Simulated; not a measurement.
# GaS monolayer: simulated valence spectra at two photon energies

GaS monolayer, a = 3.585 Å in the plane. Computed with PBEsol (a plane-wave cutoff of 420 eV and 12 × 12 × 1 k-points). Each shell's density of states is weighted with its atomic cross section and its angular factor (unpolarised light, analyser at 60°) and broadened (Gaussian of 0.45 eV, Lorentzian of 0.05 eV growing by 0.05 eV per eV of depth). Atoms further below the surface count less.

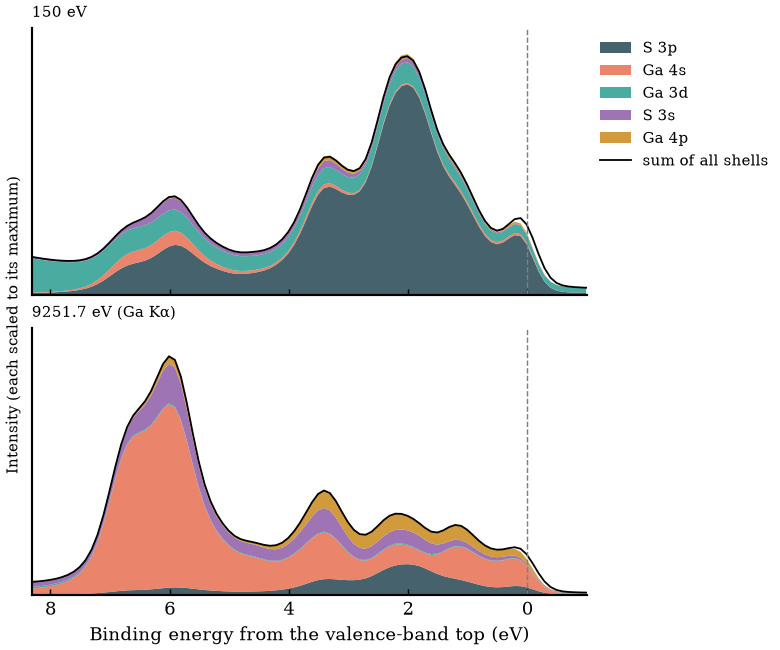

At 150 eV the plotted intensity is mostly S 3p (70 %) with Ga 3d (20 %). At 9251.7 eV the plotted intensity is mostly Ga 4s (62 %) with S 3s (16 %) and S 3p (12 %). The share of Ga 4s grows the most on going to the higher photon energy. Between 150 and 9251.7 eV the cross section per electron falls by a factor of 140000 for S 3p and of 1900 for Ga 4s. Other strong lines lie outside the plot: S 3s at 11.8 eV (with 9251.7 eV photons) and Ga 3d at 14.1 eV. Measured levels of such inner shells lie deeper. With the lifetime broadening chosen here, their tails reach into the plot and count in the shares.

Kohn–Sham levels stand in for ionisation energies here, which is an approximation.

Run time: 10 s on 4 threads of Arm Neoverse V1, shared host (SCF, states at listed k-points and DOS, PBEsol, GaS, 4 atoms, k-mesh 12×12×1, cutoff 420 eV).
